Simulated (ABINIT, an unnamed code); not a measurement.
# Quasiparticle gap of KRb2InF6 (Fm-3m) in ABINIT, part 2 of 3

Aim: the G0W0 gap of KRb2InF6 (Fm-3m) on LDA, step by step.

ABINIT 10.8.3; LDA and many-body steps on it, plane waves. Known limits of the many-body steps: not at the basis limit; no spin-orbit coupling; coarse k mesh.

So far. Step 2 (Ground state): The gap is indirect, with the least direct gap 0.09 eV higher.

## 3. Bands along the symmetry lines

Level of this step: DFT, LDA, plane waves, norm-conserving pseudopotentials (ABINIT).

The cheap functional maps the bands first; the places of the edges decide which points the dearer methods must see.

The input, run.abi:

```
acell 3*1.0 Angstrom
rprim 
  -0.000000000000 4.545515000000 4.545515000000
  4.545515000000 -0.000000000000 4.545515000000
  4.545515000000 4.545515000000 -0.000000000000
ntypat 4
znucl 19 37 49 9
natom 10
typat 1 2 2 3 4 4 4 4 4 4
xred 
  0.500000000000 0.500000000000 0.500000000000
  0.250000000000 0.250000000000 0.250000000000
  0.750000000000 0.750000000000 0.750000000000
  0.000000000000 -0.000000000000 -0.000000000000
  0.228000000000 0.228000000000 0.772000000000
  0.772000000000 0.772000000000 0.228000000000
  0.772000000000 0.228000000000 0.228000000000
  0.228000000000 0.772000000000 0.772000000000
  0.228000000000 0.772000000000 0.228000000000
  0.772000000000 0.228000000000 0.772000000000
pp_dirpath "pseudos"
pseudos "K.upf, Rb.upf, In.upf, F.upf"
ecut 36
iscf -2
irdden 1
kptopt 0
nkpt 26
kpt 
  0.00000000 0.00000000 0.00000000
  0.12500000 0.00000000 0.12500000
  0.25000000 0.00000000 0.25000000
  0.37500000 0.00000000 0.37500000
  0.50000000 0.00000000 0.50000000
  0.53125000 0.06250000 0.53125000
  0.56250000 0.12500000 0.56250000
  0.59375000 0.18750000 0.59375000
  0.62500000 0.25000000 0.62500000
  0.37500000 0.37500000 0.75000000
  0.28125000 0.28125000 0.56250000
  0.18750000 0.18750000 0.37500000
  0.09375000 0.09375000 0.18750000
  0.00000000 0.00000000 0.00000000
  0.12500000 0.12500000 0.12500000
  0.25000000 0.25000000 0.25000000
  0.37500000 0.37500000 0.37500000
  0.50000000 0.50000000 0.50000000
  0.50000000 0.43750000 0.56250000
  0.50000000 0.37500000 0.62500000
  0.50000000 0.31250000 0.68750000
  0.50000000 0.25000000 0.75000000
  0.50000000 0.18750000 0.68750000
  0.50000000 0.12500000 0.62500000
  0.50000000 0.06250000 0.56250000
  0.50000000 0.00000000 0.50000000
istwfk *1
nband 52
nbdbuf 2
tolwfr 1e-08
nstep 40
prtwf 0
prtvol 0
indata_prefix "in"
outdata_prefix "out"
tmpdata_prefix "tmp"
```

Launch:

```console
$ OMP_NUM_THREADS=1 mpirun -n 8 abinit run.abi > log
```

Numbers of over 12 decimals in the logs are rounded to 6 here.

Log:

```text
.Version 10.8.3 of ABINIT. v10.8.2 released Aug 2026.

 Symmetries : space group Fm -3 m (#225); Bravais cF (face-center cubic)
[... echo of the input left out ...]
== DATASET  1 ==================================================================
-   mpi_nproc: 8, omp_nthreads: 1 (-1 if OMP is not activated)

--- !DatasetInfo
iteration_state: {dtset: 1, }
dimensions: {natom: 10, nkpt: 26, mband: 52, nsppol: 1, nspinor: 1, nspden: 1, mpw: 13135, }
cutoff_energies: {ecut:  36.0, pawecutdg:  -1.0, }
electrons: {nelect:   9.00000000E+01, charge:   0.00000000E+00, occopt:   1.00000000E+00, tsmear:   1.00000000E-02, }

 Real(R)+Recip(G) space primitive vectors, cartesian coordinates (Bohr,Bohr^-1):
 R(1)=  0.0000000  8.5897785  8.5897785  G(1)= -0.0582087  0.0582087  0.0582087
 R(2)=  8.5897785  0.0000000  8.5897785  G(2)=  0.0582087 -0.0582087  0.0582087
 R(3)=  8.5897785  8.5897785  0.0000000  G(3)=  0.0582087  0.0582087 -0.0582087
 Unit cell volume ucvol=  1.2675815E+03 bohr^3
 Angles (23,13,12)=  6.00000000E+01  6.00000000E+01  6.00000000E+01 degrees

 getcut: wavevector=  0.0000  0.0000  0.0000  ngfft=  72  72  72
         ecut(hartree)=     36.000   => boxcut(ratio)=   2.19442

--- Pseudopotential description ------------------------------------------------
- K Generated using ONCVPSP code by D. R. Hamann
- 19.00000   9.00000  180309                  znucl, zion, pspdat
12 -1012 2 -1 2170                            pspcod,pspxc,lmax,lloc,mmax
     nproj     2     2     2
  pspatm : epsatm=    8.21740868
         --- l  ekb(1:nproj) -->
             0   10.940065    0.829722
             1    4.437415    0.568178
             2   -3.386874   -1.066382
 pspatm: atomic psp has been read  and splines computed

- Rb Generated using ONCVPSP code by D. R. Hamann
- 37.00000   9.00000  180309                  znucl, zion, pspdat
12 -1012 2 -1 2226                            pspcod,pspxc,lmax,lloc,mmax
     nproj     2     2     2
  pspatm : epsatm=   34.43095479
         --- l  ekb(1:nproj) -->
[...]
pspatm: atomic psp has been read  and splines computed

- In Generated using ONCVPSP code by D. R. Hamann
- 49.00000  21.00000  180309                  znucl, zion, pspdat
12 -1012 2 -1 1894                            pspcod,pspxc,lmax,lloc,mmax
     nproj     2     2     2
  pspatm : epsatm=   33.93291270
         --- l  ekb(1:nproj) -->
[...]
pspatm: atomic psp has been read  and splines computed

- F Generated using ONCVPSP code by D. R. Hamann
-  9.00000   7.00000  201202                  znucl, zion, pspdat
12 -1012 2 -1 824                             pspcod,pspxc,lmax,lloc,mmax
     nproj     2     2     1
  pspatm : epsatm=    4.94580260
         --- l  ekb(1:nproj) -->
[...]
2   -2.364936
 pspatm: atomic psp has been read  and splines computed

[...]
Non-SCF case, kpt   26 (  0.50000  0.00000  0.50000), residuals and eigenvalues=
[...]
-7.3521E-02 -7.3521E-02 -7.1316E-02 -7.1316E-02 -6.9848E-02 -6.6817E-02
 -6.6817E-02 -6.4092E-02 -5.6633E-02  1.9548E-01  2.4077E-01  2.8509E-01
[...]
--- !ResultsGS
iteration_state: {dtset: 1, }
comment   : Summary of ground state results
lattice_vectors:
- [ -0.0000000,   8.5897785,   8.5897785, ]
- [  8.5897785,  -0.0000000,   8.5897785, ]
- [  8.5897785,   8.5897785,  -0.0000000, ]
lattice_lengths: [  12.14778,   12.14778,   12.14778, ]
lattice_angles: [ 60.000,  60.000,  60.000, ] # degrees, (23, 13, 12)
lattice_volume:   1.2675815E+03
convergence: {deltae:  0.000E+00, res2:  0.000E+00, residm:  9.989E-09, diffor:  0.000E+00, }
etotal    :  -4.31437291E+02
entropy   :   0.00000000E+00
fermie    :  -5.28883604E-02
cartesian_stress_tensor: null
pressure_GPa: null
xred      :
- [  5.0000E-01,   5.0000E-01,   5.0000E-01,  K]
- [  2.5000E-01,   2.5000E-01,   2.5000E-01, Rb]
- [  7.5000E-01,   7.5000E-01,   7.5000E-01, Rb]
- [  0.0000E+00,   0.0000E+00,   0.0000E+00, In]
- [  2.2800E-01,   2.2800E-01,   7.7200E-01,  F]
- [  7.7200E-01,   7.7200E-01,   2.2800E-01,  F]
- [  7.7200E-01,   2.2800E-01,   2.2800E-01,  F]
- [  2.2800E-01,   7.7200E-01,   7.7200E-01,  F]
- [  2.2800E-01,   7.7200E-01,   2.2800E-01,  F]
- [  7.7200E-01,   2.2800E-01,   7.7200E-01,  F]
cartesian_forces: null
force_length_stats: {min: null, max: null, mean: null, }

 Integrated electronic density in atomic spheres:
 ------------------------------------------------
 Atom  Sphere_radius  Integrated_density
[...]
================================================================================

 ----iterations are completed or convergence reached----

 Mean square residual over all n,k,spin=   61.932E-10; max=  99.891E-10
 reduced coordinates (array xred) for   10 atoms
[...]
0.228000000000      0.772000000000      0.228000000000
       0.772000000000      0.228000000000      0.772000000000

 cartesian coordinates (angstrom) at end:
[...]
length scales=  1.889726125908  1.889726125908  1.889726125908 bohr
              =  1.000000000000  1.000000000000  1.000000000000 angstroms
 prteigrs : about to open file out_EIG
 Eigenvalues (hartree) for nkpt=  26  k points:
 kpt#   1, nband= 52, wtk=  1.00000, kpt=  0.0000  0.0000  0.0000 (reduced coord)
[...]
kpt#   2, nband= 52, wtk=  1.00000, kpt=  0.1250  0.0000  0.1250 (reduced coord)
[...]
kpt#   3, nband= 52, wtk=  1.00000, kpt=  0.2500  0.0000  0.2500 (reduced coord)
[...]
kpt#  25, nband= 52, wtk=  1.00000, kpt=  0.5000  0.0625  0.5625 (reduced coord)
[...]
0.29254    0.30141    0.32705    0.32859
 kpt#  26, nband= 52, wtk=  1.00000, kpt=  0.5000  0.0000  0.5000 (reduced coord)
[...]
-0.08201   -0.08201   -0.07914   -0.07619   -0.07352   -0.07352   -0.07132   -0.07132
  -0.06985   -0.06682   -0.06682   -0.06409   -0.05663    0.19548    0.24077    0.28509
   0.29288    0.30051    0.32767    0.32895

== END DATASET(S) ==============================================================
================================================================================

 -outvars: echo values of variables after computation  --------
            nband          52
             nkpt          26
          spgroup         225
 [... the other variables as echoed above ...]

 Calculation completed.
```

This step gave:

```
gap                        : 5.266 eV
k of the valence top       : 0.5, 0.5, 0.5
k of the conduction bottom : 0, 0, 0
least direct gap           : 5.358 eV
```

The gap is 5.266 eV, as in the run before at this level.

Electronic bands along the path, in eV, zero at the top of the highest filled band:

```
    point  band 42  band 43  band 44  band 45  band 46  band 47  band 48  band 49
        Γ    -0.30    -0.09    -0.09    -0.09     5.27     8.85     8.85     9.09
        X    -0.38    -0.38    -0.30    -0.10     6.76     7.99     9.20     9.41
        U    -0.33    -0.31    -0.16    -0.13     6.82     8.28     8.73     9.47
jump to K    -0.33    -0.31    -0.16    -0.13     6.82     8.28     8.73     9.47
        Γ    -0.30    -0.09    -0.09    -0.09     5.27     8.85     8.85     9.09
        L    -0.24    -0.19     0.00     0.00     6.66     7.93     9.62     9.63
        W    -0.39    -0.20    -0.20    -0.10     6.85     8.54     8.54     9.33
        X    -0.38    -0.38    -0.30    -0.10     6.76     7.99     9.20     9.41
```

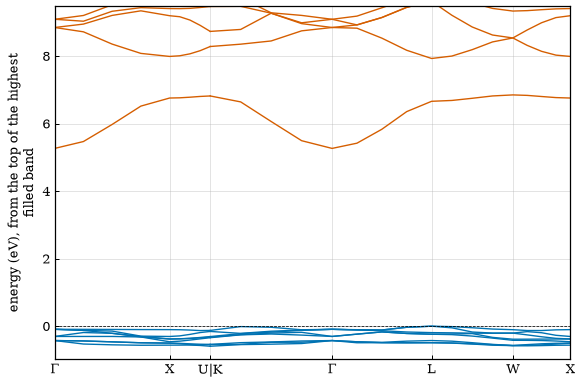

Electronic bands along the path; lines of filled and empty bands in two colours.

## 4. Empty states on the mesh, 2×2×2 mesh, 472 bands

The sums over transitions need many empty states on a uniform mesh; this step solves for them.

The input, run.abi:

```
acell 3*1.0 Angstrom
rprim 
  -0.000000000000 4.545515000000 4.545515000000
  4.545515000000 -0.000000000000 4.545515000000
  4.545515000000 4.545515000000 -0.000000000000
ntypat 4
znucl 19 37 49 9
natom 10
typat 1 2 2 3 4 4 4 4 4 4
xred 
  0.500000000000 0.500000000000 0.500000000000
  0.250000000000 0.250000000000 0.250000000000
  0.750000000000 0.750000000000 0.750000000000
  0.000000000000 -0.000000000000 -0.000000000000
  0.228000000000 0.228000000000 0.772000000000
  0.772000000000 0.772000000000 0.228000000000
  0.772000000000 0.228000000000 0.228000000000
  0.228000000000 0.772000000000 0.772000000000
  0.228000000000 0.772000000000 0.228000000000
  0.772000000000 0.228000000000 0.772000000000
pp_dirpath "pseudos"
pseudos "K.upf, Rb.upf, In.upf, F.upf"
ecut 36
ngkpt 2 2 2
nshiftk 1
shiftk 0 0 0
kptopt 1
chksymbreak 0
iscf -2
irdden 1
istwfk *1
nband 472
nbdbuf 42
tolwfr 1e-09
nstep 60
prtvol 0
indata_prefix "in"
outdata_prefix "out"
tmpdata_prefix "tmp"
```

Launch:

```console
$ OMP_NUM_THREADS=2 mpirun -n 3 abinit run.abi > log
```

Log:

```text
.Version 10.8.3 of ABINIT. v10.8.2 released Aug 2026.

 Symmetries : space group Fm -3 m (#225); Bravais cF (face-center cubic)
[... echo of the input left out ...]
== DATASET  1 ==================================================================
-   mpi_nproc: 3, omp_nthreads: 2 (-1 if OMP is not activated)

--- !DatasetInfo
iteration_state: {dtset: 1, }
dimensions: {natom: 10, nkpt: 3, mband: 472, nsppol: 1, nspinor: 1, nspden: 1, mpw: 13107, }
cutoff_energies: {ecut:  36.0, pawecutdg:  -1.0, }
electrons: {nelect:   9.00000000E+01, charge:   0.00000000E+00, occopt:   1.00000000E+00, tsmear:   1.00000000E-02, }

 Real(R)+Recip(G) space primitive vectors, cartesian coordinates (Bohr,Bohr^-1):
 R(1)=  0.0000000  8.5897785  8.5897785  G(1)= -0.0582087  0.0582087  0.0582087
 R(2)=  8.5897785  0.0000000  8.5897785  G(2)=  0.0582087 -0.0582087  0.0582087
 R(3)=  8.5897785  8.5897785  0.0000000  G(3)=  0.0582087  0.0582087 -0.0582087
 Unit cell volume ucvol=  1.2675815E+03 bohr^3
 Angles (23,13,12)=  6.00000000E+01  6.00000000E+01  6.00000000E+01 degrees

 getcut: wavevector=  0.0000  0.0000  0.0000  ngfft=  72  72  72
         ecut(hartree)=     36.000   => boxcut(ratio)=   2.19442

--- Pseudopotential description ------------------------------------------------
- K Generated using ONCVPSP code by D. R. Hamann
- 19.00000   9.00000  180309                  znucl, zion, pspdat
12 -1012 2 -1 2170                            pspcod,pspxc,lmax,lloc,mmax
     nproj     2     2     2
  pspatm : epsatm=    8.21740868
         --- l  ekb(1:nproj) -->
             0   10.940065    0.829722
             1    4.437415    0.568178
             2   -3.386874   -1.066382
 pspatm: atomic psp has been read  and splines computed

- Rb Generated using ONCVPSP code by D. R. Hamann
- 37.00000   9.00000  180309                  znucl, zion, pspdat
12 -1012 2 -1 2226                            pspcod,pspxc,lmax,lloc,mmax
     nproj     2     2     2
  pspatm : epsatm=   34.43095479
         --- l  ekb(1:nproj) -->
[...]
pspatm: atomic psp has been read  and splines computed

- In Generated using ONCVPSP code by D. R. Hamann
- 49.00000  21.00000  180309                  znucl, zion, pspdat
12 -1012 2 -1 1894                            pspcod,pspxc,lmax,lloc,mmax
     nproj     2     2     2
  pspatm : epsatm=   33.93291270
         --- l  ekb(1:nproj) -->
[...]
pspatm: atomic psp has been read  and splines computed

- F Generated using ONCVPSP code by D. R. Hamann
-  9.00000   7.00000  201202                  znucl, zion, pspdat
12 -1012 2 -1 824                             pspcod,pspxc,lmax,lloc,mmax
     nproj     2     2     1
  pspatm : epsatm=    4.94580260
         --- l  ekb(1:nproj) -->
[...]
2   -2.364936
 pspatm: atomic psp has been read  and splines computed

[...]
-4.1211E+00 -2.6005E+00 -2.6005E+00 -2.6005E+00 -9.5618E-01 -8.9208E-01
 -8.9114E-01 -7.5910E-01 -7.5078E-01 -7.5078E-01 -7.4916E-01 -7.4916E-01
 -7.4916E-01 -4.2823E-01 -4.2823E-01 -4.2823E-01 -4.2472E-01 -4.2472E-01
[...]
3.4656E+00  3.4656E+00  3.4657E+00  3.4760E+00  3.4762E+00  3.4970E+00
  3.4972E+00  3.4975E+00  3.5073E+00  3.5094E+00  3.5147E+00  3.5193E+00
  3.5226E+00  3.5314E+00  3.5361E+00  3.5399E+00
 prteigrs : prtvol=0 or 1, do not print more k-points.

--- !ResultsGS
iteration_state: {dtset: 1, }
comment   : Summary of ground state results
lattice_vectors:
- [ -0.0000000,   8.5897785,   8.5897785, ]
- [  8.5897785,  -0.0000000,   8.5897785, ]
- [  8.5897785,   8.5897785,  -0.0000000, ]
lattice_lengths: [  12.14778,   12.14778,   12.14778, ]
lattice_angles: [ 60.000,  60.000,  60.000, ] # degrees, (23, 13, 12)
lattice_volume:   1.2675815E+03
convergence: {deltae:  0.000E+00, res2:  0.000E+00, residm:  9.996E-10, diffor:  0.000E+00, }
etotal    :  -4.31437291E+02
entropy   :   0.00000000E+00
fermie    :  -5.28883604E-02
cartesian_stress_tensor: null
pressure_GPa: null
xred      :
- [  5.0000E-01,   5.0000E-01,   5.0000E-01,  K]
- [  2.5000E-01,   2.5000E-01,   2.5000E-01, Rb]
- [  7.5000E-01,   7.5000E-01,   7.5000E-01, Rb]
- [  0.0000E+00,   0.0000E+00,   0.0000E+00, In]
- [  2.2800E-01,   2.2800E-01,   7.7200E-01,  F]
- [  7.7200E-01,   7.7200E-01,   2.2800E-01,  F]
- [  7.7200E-01,   2.2800E-01,   2.2800E-01,  F]
- [  2.2800E-01,   7.7200E-01,   7.7200E-01,  F]
- [  2.2800E-01,   7.7200E-01,   2.2800E-01,  F]
- [  7.7200E-01,   2.2800E-01,   7.7200E-01,  F]
cartesian_forces: null
force_length_stats: {min: null, max: null, mean: null, }

 Integrated electronic density in atomic spheres:
 ------------------------------------------------
 Atom  Sphere_radius  Integrated_density
[...]
================================================================================

 ----iterations are completed or convergence reached----

 Mean square residual over all n,k,spin=   49.305E-11; max=  99.959E-11
 reduced coordinates (array xred) for   10 atoms
[...]
0.228000000000      0.772000000000      0.228000000000
       0.772000000000      0.228000000000      0.772000000000

 cartesian coordinates (angstrom) at end:
    1      4.545515     4.545515     4.545515
    2      2.272757     2.272757     2.272757
[...]
9      4.545515     2.072755     4.545515
   10      4.545515     7.018275     4.545515
 length scales=  1.889726125908  1.889726125908  1.889726125908 bohr
              =  1.000000000000  1.000000000000  1.000000000000 angstroms
 prteigrs : about to open file out_EIG
 Eigenvalues (hartree) for nkpt=   3  k points:
 kpt#   1, nband=472, wtk=  0.12500, kpt=  0.0000  0.0000  0.0000 (reduced coord)
[...]
3.46560    3.46562    3.46568    3.47604    3.47622    3.49701    3.49716    3.49746
   3.50732    3.50945    3.51467    3.51925    3.52262    3.53140    3.53614    3.53994
 prteigrs : prtvol=0 or 1, do not print more k-points.

== END DATASET(S) ==============================================================
================================================================================

 -outvars: echo values of variables after computation  --------
            nband         472
             nkpt           3
          spgroup         225
 [... the other variables as echoed above ...]

 Calculation completed.
```

This step gave:

```yaml
gap: 5.266 eV
k_of_the_valence_top: 0.5, 0, 0
k_of_the_conduction_bottom: 0, 0, 0
least_direct_gap: 5.358 eV
k_points_computed: 3
lowest_point_of_the_top_converged_band_above_the_valence_top: 90.6147 eV
```

On this mesh the gap is 5.266 eV.

## 5. Screening, 2×2×2 mesh, 430 bands, screening to 217.7 eV

The RPA dielectric matrix is built and inverted for each q.

This step: RPA screening on LDA, plane waves, norm-conserving pseudopotentials.

Changes to run.abi since step 4:

```diff
@@ -28,10 +28,11 @@
 chksymbreak 0
-iscf -2
-irdden 1
 istwfk *1
-nband 472
-nbdbuf 42
-tolwfr 1e-09
-nstep 60
-prtvol 0
+occopt 1
+irdwfk 1
+optdriver 3
+nband 430
+ecuteps 8
+inclvkb 2
+awtr 1
+symchi 1
 indata_prefix "in"
```

Launch:

```console
$ OMP_NUM_THREADS=1 mpirun -n 8 abinit run.abi > log
```

Log:

```text
.Version 10.8.3 of ABINIT. v10.8.2 released Aug 2026.

 Symmetries : space group Fm -3 m (#225); Bravais cF (face-center cubic)
[... echo of the input left out ...]
== DATASET  1 ==================================================================
-   mpi_nproc: 8, omp_nthreads: 1 (-1 if OMP is not activated)

--- !DatasetInfo
iteration_state: {dtset: 1, }
dimensions: {natom: 10, nkpt: 3, mband: 430, nsppol: 1, nspinor: 1, nspden: 1, mpw: 13107, }
cutoff_energies: {ecut:  36.0, pawecutdg:  -1.0, }
electrons: {nelect:   9.00000000E+01, charge:   0.00000000E+00, occopt:   1.00000000E+00, tsmear:   1.00000000E-02, }

 SCREENING: Calculation of the susceptibility and dielectric matrices

 Based on a program developped by R.W. Godby, V. Olevano, G. Onida, and L. Reining.
 Incorporated in ABINIT by V. Olevano, G.-M. Rignanese, and M. Torrent.
.Using double precision arithmetic ; gwpc =  8

[... cell and pseudopotentials left out ...]
--------------------------------------------------------------------------------

 ==== K-mesh for the wavefunctions ====
 Number of points in the irreducible wedge :     3
[... list of points left out ...]
 Together with 48 symmetry operations and time-reversal symmetry
 yields     8 points in the full Brillouin Zone.

 ==== Q-mesh for the screening function ====
 Number of points in the irreducible wedge :     3
[... list of points left out ...]
 Together with 48 symmetry operations and time-reversal symmetry
 yields     8 points in the full Brillouin Zone.

 setmesh: FFT mesh size selected  =    48x   48x   48
          total number of points  =       110592

 vcoul_init : cutoff-mode = AUXILIARY_FUNCTION
 q-points for optical limit:   1
     1)      0.000010    0.000020    0.000030

- screening: taking advantage of time-reversal symmetry
- Maximum band index for partially occupied states nbvw = 45
- Remaining bands to be divided among processors   nbcw = 385
- Number of bands treated by each node ~48

 Number of electrons calculated from density =   90.0000; Expected =   90.0000
 average of density, n =  0.071001
 r_s =    1.4981
 omega_plasma =   25.7033 [eV]

 calculating chi0 at frequencies [eV] :
  1    0.000000E+00    0.000000E+00
  2    0.000000E+00    2.570330E+01

--------------------------------------------------------------------------------
  q-point number  1        q = ( 0.000000, 0.000000, 0.000000) [r.l.u.]
--------------------------------------------------------------------------------
[... chi0 elements left out ...]
 For q-point:  0.000010 0.000020 0.000030
  dielectric constant =   2.0771
  dielectric constant without local fields =   2.3065

  Average fulfillment of the sum rule on Im[epsilon] for q-point    1 :     68.19  [%]
[... wings left out ...]
  q-point number  2        q = ( 0.500000, 0.000000, 0.000000) [r.l.u.]
--------------------------------------------------------------------------------
[... chi0 elements left out ...]
  Average fulfillment of the sum rule on Im[epsilon] for q-point    2 :     71.57  [%]

 [... 1 further q-points ...]
```

This step gave:

```
ε∞ with local fields, on this mesh, along the program's q direction : 2.077
the same without local fields                                       : 2.307
plasma frequency                                                    : 25.70 eV
plane waves in the screening matrix                                 : 1363
```

Local fields lower ε∞ by 10 %. On a Γ-centred mesh this coarse the value itself is usually too large, while a short band sum pulls it down.

(Part 2 of 3 ends here.)

[Paths, hosts, dates, memory and timing lines, banners, echoed tables and standing remarks are left out of the program output.]

[Logs are printed without paths, hosts, clocks, repeated set-up lines and the standing remarks that a program may print on its own settings, such as how far it seeks lower states.]

[Runs of the session that timed out or met a known fault of the program may be left out.]

[Hosts, paths, dates, database ids (printed as entryN), source tags and the programs' standing remarks are cut or masked in the printed files.]

[G0W0 gaps are taken among the corrected bands and points alone; a level outside them can change the order at an edge.]

[Where the unnamed code stands beside ABINIT at settings called matched, ABINIT's density can come from a denser mesh and the files from another edition; pairs whose starting gaps differed by over 0.03 eV were left out, so agreement reads better than it is.]
